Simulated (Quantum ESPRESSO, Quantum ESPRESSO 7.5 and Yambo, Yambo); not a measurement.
# BN (R3m): G0W0 on several meshes in Yambo

Aim: the GW shift of BN (R3m) against the k mesh.

Calculated with Quantum ESPRESSO 7.5 and Yambo 5.3.0; LDA and many-body steps on it, plane waves.

**1. Set-up**

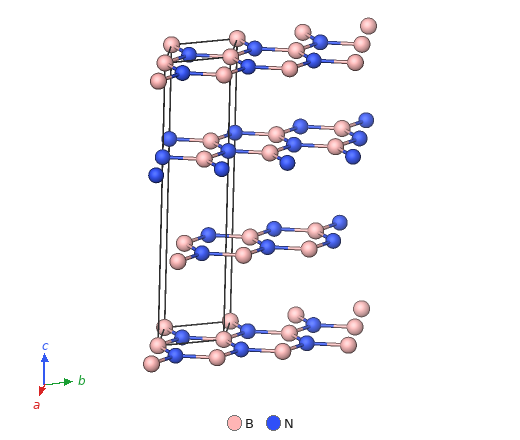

The cell as given, slightly off an axis (boron pink, nitrogen blue). 2×3×1 cells are drawn. This picture shows the conventional cell, with its axes. Bonds to atoms that aren't drawn are left out. Some periodic images of atoms are drawn too.

The cell and positions are those that the Materials Project relaxed with its own functionals (PBE, PBE+U or r2SCAN), kept fixed. This is not the form that BN usually takes at ambient conditions.

**2. Empty states on the mesh, 2×2×2 mesh, 58 bands**

This step: Quantum ESPRESSO 7.5; DFT, LDA, plane waves, norm-conserving pseudopotentials.

The sums over transitions need many empty states on a uniform mesh; this step solves for them.

File pw.in:

```
&control
  calculation = 'nscf'
  prefix = 'x'
  outdir = 'o'
  pseudo_dir = 'pseudo'
/
&system
  ibrav = 0
  nat = 2
  ntyp = 2
  ecutwfc = 72.0
  nbnd = 58
  force_symmorphic = .true.
/
&electrons
  conv_thr = 1e-9
  electron_maxstep = 80
  diago_full_acc = .true.
  diago_thr_init = 5e-6
/
ATOMIC_SPECIES
  B 10.81 B.upf
  N 14.007 N.upf
CELL_PARAMETERS angstrom
  1.2511217832 0.7223354983 3.3729344033
  -1.2511217832 0.7223354983 3.3729344033
  -0.0000000000 -1.4446709967 3.3729344033
ATOMIC_POSITIONS crystal
  B 0.9996712000 0.9996712000 0.9996712000
  N 0.3327618000 0.3327618000 0.3327618000
K_POINTS automatic
  2 2 2 0 0 0
```

On the command line:

```sh
OMP_NUM_THREADS=1 mpirun -n 4 pw.x -nk 4 -in pw.in > pw.out
```

The program printed:

```text
Program PWSCF v.7.5 starts

     This program is part of the open-source Quantum ESPRESSO suite
     for quantum simulation of materials; please cite
         "P. Giannozzi et al., J. Phys.:Condens. Matter 21 395502 (2009);
         "P. Giannozzi et al., J. Phys.:Condens. Matter 29 465901 (2017);
         "P. Giannozzi et al., J. Chem. Phys. 152 154105 (2020);
     in publications or presentations arising from this work. More details at

     Atomic positions and unit cell read from directory:
     o/x.save/

     Message from routine setup:
[...]
110.2597 111.4335

          k = 0.7332 0.4233-0.3626 (  1278 PWs)   bands (ev):

[...]
85.1502  86.0702  86.2611  87.3369  89.7993  91.4622  94.5582  98.5590
   103.3983 104.4467 106.0673 107.3993 107.5110 110.6349 112.3581 115.0257
   116.4843 117.3856

          k = 0.0000 0.0000-0.5439 (  1278 PWs)   bands (ev):

     highest occupied, lowest unoccupied level (ev):     3.6665    8.4011

     XML data file, pseudopotentials, collected wavefunctions

=------------------------------------------------------------------------------=
   JOB DONE.
=------------------------------------------------------------------------------=
```

Elapsed: 1.5 s, on 4 MPI ranks of Arm Neoverse V1, shared host; peak memory 0.05 GiB; 5.5 s of CPU time.

Numbers from this step:

```yaml
gap: 4.735 eV
k_of_the_valence_top: 0, 0, -0.5
k_of_the_conduction_bottom: 0, -0.5, -0.5
least_direct_gap: 5.326 eV
k_points_computed: 4
lowest_point_of_the_top_converged_band_above_the_valence_top: 107.7670 eV
```

On this mesh the gap is 4.735 eV.

The density comes from a self-consistent run that is not shown.

**3. Conversion and set-up**

This step: Yambo 5.3.0; conversion and set-up on LDA, plane waves, norm-conserving pseudopotentials.

The states are converted to the many-body program's format and the q mesh is built.

On the command line:

```sh
(cd o/x.save; p2y > p2y.log; mv SAVE ../..); yambo > setup.log
```

The program printed:

```text
 Yambo, version 5.3.0

 [02] CORE Variables Setup
 =========================

  [02.01] Unit cells
  ==================

  Cell kind             :  Unknown
  Atoms in the cell     :  B  N
  number of B  atoms    :  1
  number of N  atoms    :  1

  List of atomic masses
  Mass of B     :  10.81000
  Mass of N     :  14.00700

  List of atomic coordinates    : [cc]
  B1       : -0.16754E-15 -0.18891E-09   19.115      order 1
  N1       : -0.64122E-17 -0.62883E-10   6.3630      order 2

  Alat factors          :  6.373922  6.373922  6.373922 [a.u.]
[...]
[03] Transferred momenta grid and indexing
 ==========================================

 IBZ Q-points                                      :   4
 BZ  Q-points                                      :   8

 K/Q-points units:
 rlu = crystal or reduced units; cc = cartesian coordinates; iku = interal k-units

 Q [1]          [rlu]:  0.000000  0.000000  0.000000
 Q [2]          [rlu]: -0.12811E-16 -0.12811E-16 -0.50000
 Q [3]          [rlu]: -0.16860E-15 -0.50000     -0.50000
 Q [4]          [rlu]: -0.500000 -0.500000 -0.500000

  [03.01] X indexes
  =================

   [03.01.01] Sigma indexes
   ========================

 [06] Game Over & Game summary
```

**4. 2×2×2**

Now the one-shot GW correction: screening in the RPA, then the self-energy of the levels asked for.

This step: G0W0 on LDA, plane waves, norm-conserving pseudopotentials.

File gw13.in:

```
HF_and_locXC
gw0
dyson
ppa
em1d
rim_cut
RandQpts= 1000000
RandGvec= 1 RL
EXXRLvcs= 72 Ry
VXCRLvcs= 288 Ry
Chimod= "HARTREE"
% BndsRnXp
 1 | 58 |
%
NGsBlkXp= 15.5 Ry
% LongDrXp
 1 | 1 | 1 |
%
% GbndRnge
 1 | 58 |
%
DysSolver= "n"
ExtendOut
PPAPntXp= 27.21138 eV
% QPkrange
 2 | 2 | 3 | 6 |
 3 | 3 | 3 | 6 |
 1 | 1 | 3 | 6 |
%
```

On the command line:

```sh
OMP_NUM_THREADS=1 mpirun -n 4 yambo -F gw13.in -J gw13 -C gw13 > gw13.log
```

The program printed:

```text
 Yambo, version 5.3.0

 [02] CORE Variables Setup
 =========================

  [... cell, symmetries and grids as in the set-up ...]

  [02.05] Energies & Occupations
  ==============================

  [X] === General ===
  [X] Electronic Temperature                        :  0.000000  0.000000 [eV K]
  [X] Bosonic    Temperature                        :  0.000000  0.000000 [eV K]
  [X] Finite Temperature mode                       : no
  [X] El. density                                   :  0.43741E+24 [cm-3]
  [X] Fermi Level                                   :  3.666490 [eV]

  [X] === Gaps and Widths ===
  [X] Conduction Band Min                           :  4.734600 [eV]
  [X] Valence Band Max                              :  0.000000 [eV]
  [X] Filled Bands                                  :   4
  [X] Empty Bands                                   :    5   58
  [X] Direct Gap                                    :  5.325791 [eV]
  [X] Direct Gap localized at k                     :  3
  [X] Indirect Gap                                  :  4.734600 [eV]
  [X] Indirect Gap between kpts                     :  2  3
  [X] Last valence band width                       :  0.714255 [eV]
  [X] 1st conduction band width                     :  5.676041 [eV]

 [03] Transferred momenta grid and indexing
 ==========================================

 IBZ Q-points                                      :   4
 BZ  Q-points                                      :   8

 K/Q-points units:
 rlu = crystal or reduced units; cc = cartesian coordinates; iku = interal k-units

 Q [1]          [rlu]:  0.000000  0.000000  0.000000
 Q [2]          [rlu]: -0.12811E-16 -0.12811E-16 -0.50000
 Q [3]          [rlu]: -0.16860E-15 -0.50000     -0.50000
 Q [4]          [rlu]: -0.500000 -0.500000 -0.500000

 [04] Coloumb potential Random Integration (RIM)
 ===============================================

  [04.01] RIM initialization
  ==========================

  * Diagonal components only detected *

  8 x (sBL volume)        :  2.009765 [a.u.]
  sBZ random points       :  1000000
  Points outside the sBZ  :   7997110
  RL volume               :  2.009765 [a.u.]
  Integrated volume       :  2.010491 [a.u.]

  [04.02] RIM integrals
  =====================

  Gamma point sphere radius             :  0.228910 [a.u.]
  Points outside the sphere             :   799563
  [Int_sBZ(q=0) 1/q^2]*(Vol_sBZ)^(-1/3) =:  7.599137
                                 should be <:  7.795600

  Summary of Coulomb integrals for non-metallic bands |Q|[au] RIM/Bare

  Q [1] 0.100000E-4 0.974798 * Q [4] 0.492882 0.884447
  Q [2] 0.784564 1.105250 * Q [3] 0.834576 1.081591

 [05] Dipoles
 ============

  [05.01] Setup: observables and procedures
  =========================================

 [06] Dynamic Dielectric Matrix (PPA)
 ====================================

 [WR./gw13//ndb.pp]--------------------------------------------------------------
  Brillouin Zone Q/K grids (IBZ/BZ)                :   4   8   4   8
  RL vectors                                       :  1663 [WF]
  Coulomb cutoff potential                         : none
  Electronic Temperature                           :  0.000000 [K]
  Bosonic    Temperature                           :  0.000000 [K]
  PPA    diel. fun.  energies                      : Slater exchange(X)+Perdew & Wang(C)
  wavefunctions                                    : Slater exchange(X)+Perdew & Wang(C)
  Global Gauge                                     : length
  X matrix size                                    :  135
  X band range                                     :    1   58
  X e/h energy range                               : -1.000000 -1.000000 [eV]
  X Time ordering                                  : R
  X Hxc Kernel                                     : HARTREE
  X Drude frequency                                :  0.000000  0.000000
  X poles                                          :  100.0000 [o/o]
  RL vectors in the sum                            :  1663
  [r,Vnl] included                                 : yes
  Field direction                                  :  0.577350E-5  0.577350E-5  0.577350E-5
  BZ energy Double Grid                            : no
  BZ energy DbGd points                            : 0
  BZ Q point size factor                           : -1.000000
  X Optical Averaged directions                    : none

 [07] Local Exchange-Correlation + Non-Local Fock
 ================================================

 [VXC] Plane waves :  10205
 [EXS] Plane waves :  1271

 QP @ state[ 1 ] K range:  1  3
 QP @ state[ 1 ] b range:   3   6

 [xc] Functional : Slater exchange(X)+Perdew & Wang(C)
 [xc] LIBXC used to calculate xc functional
  PP Number of Atomic Species                      :  2
  NLCC RL compoments                               :  10205
  PP Number of Atomic Species                      :  2
  NLCC RL compoments                               :  10205

 [xc] E_xc :  -3.701652 [Ha]
      E_xc :  -7.403305 [Ry]

  Local XC kind (lXC) : Slater exchange(X)+Perdew & Wang(C)
  Non-Local XC kind (nlXC) : Hartree-Fock

  Corrections @ K [1] :  [eV]
 <3|nlXC|3> = -23.33854 -0.50874E-16 <3|lXC|3> = -18.33788  0.37763E-15
 <4|nlXC|4> = -23.33854 -0.21812E-16 <4|lXC|4> = -18.33788  0.94407E-16
 <5|nlXC|5> = -3.887863  0.29118E-17 <5|lXC|5> = -8.828151 -0.37764E-15
 <6|nlXC|6> = -6.773243 -0.10042E-16 <6|lXC|6> = -14.31461  0.37763E-15

  Corrections @ K [2] :  [eV]
 <3|nlXC|3> = -22.78222  0.33132E-16 <3|lXC|3> = -17.38070 -0.94411E-16
 <4|nlXC|4> = -19.99743  0.61536E-17 <4|lXC|4> = -16.03618 -0.94412E-16
[...]
Corrections @ K [3] :  [eV]
[...]
<4|nlXC|4> = -19.30118 -0.33185E-16 <4|lXC|4> = -15.26010 -0.61854E-20
 <5|nlXC|5> = -5.018404  0.10832E-16 <5|lXC|5> = -10.73224  0.70846E-16
 <6|nlXC|6> = -6.212074 -0.52592E-17 <6|lXC|6> = -13.00758 -0.94395E-16

 [08] Dyson equation: Newton solver
 ==================================

  [08.01] G0W0 (W PPA)
  ====================

  [  GW  ] Bands range     :    1   58
  [GW/PPA] G damping       :  0.100000 [eV]

  QP @ state[ 1 ] K range:  1  3
  QP @ state[ 1 ] b range:   3   6

   Sc/G bands                                       :    1   58
   Sc/G damping                                     :  0.100000 ev
   Sc bands terminator                              : no
   Sx RL components                                 :  1271

   QP @ state[ 1 ] K range                          :  1  3
   QP @ state[ 1 ] b range                          :   3   6
   GF energies kind                                 : Slater exchange(X)+Perdew & Wang(C)
   GF WF`s kind                                     : Slater exchange(X)+Perdew & Wang(C)
   Xs energies kind                                 : Slater exchange(X)+Perdew & Wang(C)
   Xs WF`s kind                                     : Slater exchange(X)+Perdew & Wang(C)

 [11] Game Over & Game summary
```

Numbers from this step:

- G0W0 gap on the points computed: 6.274 eV
- starting gap on the mesh: 4.735 eV
- k of the valence top: 0, 0, -0.5
- k of the conduction bottom: 0, -0.5, -0.5
- least direct G0W0 gap on the computed points: 6.949 eV
- Z at the valence top: 0.7998
- Z at the conduction bottom: 0.8295

The gap on the mesh goes from 4.73 eV to 6.27 eV, a correction of +1.54 eV.

**5. Empty states on the mesh, 6×6×6 mesh, 58 bands**

This step: Quantum ESPRESSO 7.5; DFT, LDA, plane waves, norm-conserving pseudopotentials.

pw.in, as its differences from that of step 2:

```diff
@@ -31,2 +31,2 @@
 K_POINTS automatic
-  2 2 2 0 0 0
+  6 6 6 0 0 0
```

On the command line:

```sh
OMP_NUM_THREADS=1 mpirun -n 4 pw.x -nk 4 -in pw.in > pw.out
```

The program printed:

```text
[banner, memory and clock lines left out]
Program PWSCF v.7.5 starts

     Atomic positions and unit cell read from directory:
     o/x.save/

     Message from routine setup:
     using ibrav=0 with symmetry is DISCOURAGED, use correct ibrav instead

     G-vector sticks info

     bravais-lattice index     =            0
     lattice parameter (alat)  =       6.9340  a.u.
     unit-cell volume          =     123.4225 (a.u.)^3
     number of atoms/cell      =            2
     number of atomic types    =            2
     number of electrons       =         8.00
[...]
113.2370 113.5120

          k = 0.0000-0.2822 0.0604 (  1283 PWs)   bands (ev):

[...]
112.7190 115.7275

          k = 0.0000-0.5644 0.1209 (  1274 PWs)   bands (ev):

[...]
88.1626  91.7134  93.3768  95.2991  96.9809 101.1701 101.3937 102.4063
   103.4056 105.1759 106.3038 106.4490 107.9667 108.2691 108.7822 109.1359
   110.4800 112.7081

          k = 0.0000 0.8466-0.1813 (  1278 PWs)   bands (ev):

     [... further k-points ...]

     highest occupied, lowest unoccupied level (ev):     4.2692    8.4011

     XML data file, pseudopotentials, collected wavefunctions
```

The job ended after 6.1 s (4 MPI ranks; peak memory 0.2 GiB).

This step gave:

```yaml
gap: 4.132 eV
k_of_the_valence_top: 0, 0.3333, -0.3333
k_of_the_conduction_bottom: 0, -0.5, -0.5
least_direct_gap: 4.588 eV
k_points_computed: 32
lowest_point_of_the_top_converged_band_above_the_valence_top: 105.4825 eV
```

On this mesh the gap is 4.132 eV.

**6. Conversion and set-up**

This step: Yambo 5.3.0; conversion and set-up on LDA, plane waves, norm-conserving pseudopotentials.

On the command line:

```sh
(cd o/x.save; p2y > p2y.log; mv SAVE ../..); yambo > setup.log
```

The program printed:

```text
 Yambo, version 5.3.0

 [02] CORE Variables Setup
 =========================

  [02.01] Unit cells
  ==================

  Cell kind             :  Unknown
  Atoms in the cell     :  B  N
  number of B  atoms    :  1
  number of N  atoms    :  1

  List of atomic masses
  Mass of B     :  10.81000
  Mass of N     :  14.00700

  List of atomic coordinates    : [cc]
  B1       : -0.16754E-15 -0.18891E-09   19.115      order 1
  N1       : -0.64122E-17 -0.62883E-10   6.3630      order 2

  Alat factors          :  6.373922  6.373922  6.373922 [a.u.]
[...]
Q [ 1]         [rlu]:  0.000000  0.000000  0.000000
 Q [ 2]         [rlu]:  0.29780E-16  0.29780E-16  0.16667
 Q [ 3]         [rlu]:  0.18127E-16  0.18127E-16  0.33333
[...]
Q [ 8]         [rlu]:  0.28944E-16  0.16667     -0.33333
 Q [ 9]         [rlu]:  0.13367E-16  0.16667     -0.16667
 Q [10]         [rlu]:  0.84111E-16  0.33333      0.33333
     [... 20 further rows ...]
 Q [31]         [rlu]:  0.333333  0.500000  0.666667
 Q [32]         [rlu]: -0.500000 -0.500000 -0.500000

  [03.01] X indexes
  =================

   [03.01.01] Sigma indexes
   ========================

 [06] Game Over & Game summary
```

**7. 6×6×6**

This step: G0W0 on LDA, plane waves, norm-conserving pseudopotentials.

gw14.in, as its differences from gw13.in of step 4:

```diff
@@ -25,4 +25,4 @@
 % QPkrange
- 2 | 2 | 3 | 6 |
- 3 | 3 | 3 | 6 |
+ 12 | 12 | 3 | 6 |
+ 13 | 13 | 3 | 6 |
  1 | 1 | 3 | 6 |
```

On the command line:

```sh
OMP_NUM_THREADS=1 mpirun -n 4 yambo -F gw14.in -J gw14 -C gw14 > gw14.log
```

The program printed:

```text
 Yambo, version 5.3.0

 [02] CORE Variables Setup
 =========================

  [... cell, symmetries and grids as in the set-up ...]

  [02.05] Energies & Occupations
  ==============================

  [X] === General ===
  [X] Electronic Temperature                        :  0.000000  0.000000 [eV K]
  [X] Bosonic    Temperature                        :  0.000000  0.000000 [eV K]
  [X] Finite Temperature mode                       : no
  [X] El. density                                   :  0.43741E+24 [cm-3]
  [X] Fermi Level                                   :  4.269244 [eV]

  [X] === Gaps and Widths ===
  [X] Conduction Band Min                           :  4.131846 [eV]
  [X] Valence Band Max                              :  0.000000 [eV]
  [X] Filled Bands                                  :   4
  [X] Empty Bands                                   :    5   58
  [X] Direct Gap                                    :  4.587679 [eV]
  [X] Direct Gap localized at k                     :  12
  [X] Indirect Gap                                  :  4.131846 [eV]
  [X] Indirect Gap between kpts                     :  12  13
  [X] Last valence band width                       :  3.914276 [eV]
  [X] 1st conduction band width                     :  5.676041 [eV]

 [03] Transferred momenta grid and indexing
 ==========================================

 IBZ Q-points                                      :   32
 BZ  Q-points                                      :  216

 K/Q-points units:
 rlu = crystal or reduced units; cc = cartesian coordinates; iku = interal k-units

 Q [ 1]         [rlu]:  0.000000  0.000000  0.000000
 Q [ 2]         [rlu]:  0.29780E-16  0.29780E-16  0.16667
 Q [ 3]         [rlu]:  0.18127E-16  0.18127E-16  0.33333
[...]
[xc] LIBXC used to calculate xc functional
  PP Number of Atomic Species                      :  2
  NLCC RL compoments                               :  10205
  PP Number of Atomic Species                      :  2
  NLCC RL compoments                               :  10205

 [xc] E_xc :  -3.644233 [Ha]
      E_xc :  -7.288467 [Ry]

  Local XC kind (lXC) : Slater exchange(X)+Perdew & Wang(C)
  Non-Local XC kind (nlXC) : Hartree-Fock

  Corrections @ K [1] :  [eV]
 <3|nlXC|3> = -22.78225  0.36932E-17 <3|lXC|3> = -18.21935  0.000000
 <4|nlXC|4> = -22.78225  0.63679E-17 <4|lXC|4> = -18.21935 -0.47204E-16
 <5|nlXC|5> = -4.388586 -0.14047E-17 <5|lXC|5> = -8.999468  0.37763E-15
[...]
Corrections @ K [12] :  [eV]
[...]
Corrections @ K [13] :  [eV]
[...]
<5|nlXC|5> = -5.960500  0.19447E-18 <5|lXC|5> = -10.92141 -0.23602E-16
 <6|nlXC|6> = -6.848764 -0.16776E-17 <6|lXC|6> = -13.12589  0.18882E-15

 [08] Dyson equation: Newton solver
 ==================================

  [08.01] G0W0 (W PPA)
  ====================

  [  GW  ] Bands range     :    1   58
  [GW/PPA] G damping       :  0.100000 [eV]

  QP @ state[ 1 ] K range:  1  1
  QP @ state[ 1 ] b range:   3   6
  QP @ state[ 2 ] K range:  12  13
  QP @ state[ 2 ] b range:   3   6

   Sc/G bands                                       :    1   58
   Sc/G damping                                     :  0.100000 ev
   Sc bands terminator                              : no
   Sx RL components                                 :  1271

   QP @ state[ 1 ] K range                          :  1  1
   QP @ state[ 1 ] b range                          :   3   6
   QP @ state[ 2 ] K range                          :  12  13
   QP @ state[ 2 ] b range                          :   3   6
   GF energies kind                                 : Slater exchange(X)+Perdew & Wang(C)
   GF WF`s kind                                     : Slater exchange(X)+Perdew & Wang(C)
   Xs energies kind                                 : Slater exchange(X)+Perdew & Wang(C)
   Xs WF`s kind                                     : Slater exchange(X)+Perdew & Wang(C)

 [11] Game Over & Game summary
```

This step gave:

```yaml
g0w0_gap_on_the_points_computed: 5.788 eV
starting_gap_on_the_mesh: 4.132 eV
k_of_the_valence_top: 0, 0.3333, -0.3333
k_of_the_conduction_bottom: 0, -0.5, -0.5
least_direct_g0w0_gap_on_the_computed_points: 6.279 eV
z_at_the_valence_top: 0.8035
z_at_the_conduction_bottom: 0.8371
```

Against G0W0 in Yambo (2×2×2 mesh, 58 bands, screening to 210.9 eV, Godby-Needs plasmon pole), the gap moves by −0.486 eV.

(Continued in part 2 of 2.)

[Paths, hosts, dates, memory and timing lines, banners, echoed tables and standing remarks are left out of the program output.]

[Logs are printed without paths, hosts, clocks, repeated set-up lines and the standing remarks that a program may print on its own settings, such as how far it seeks lower states.]

[Runs of the session that timed out or met a known fault of the program may be left out.]

[Hosts, paths, dates, database ids (printed as entryN), source tags and the programs' standing remarks are cut or masked in the printed files.]
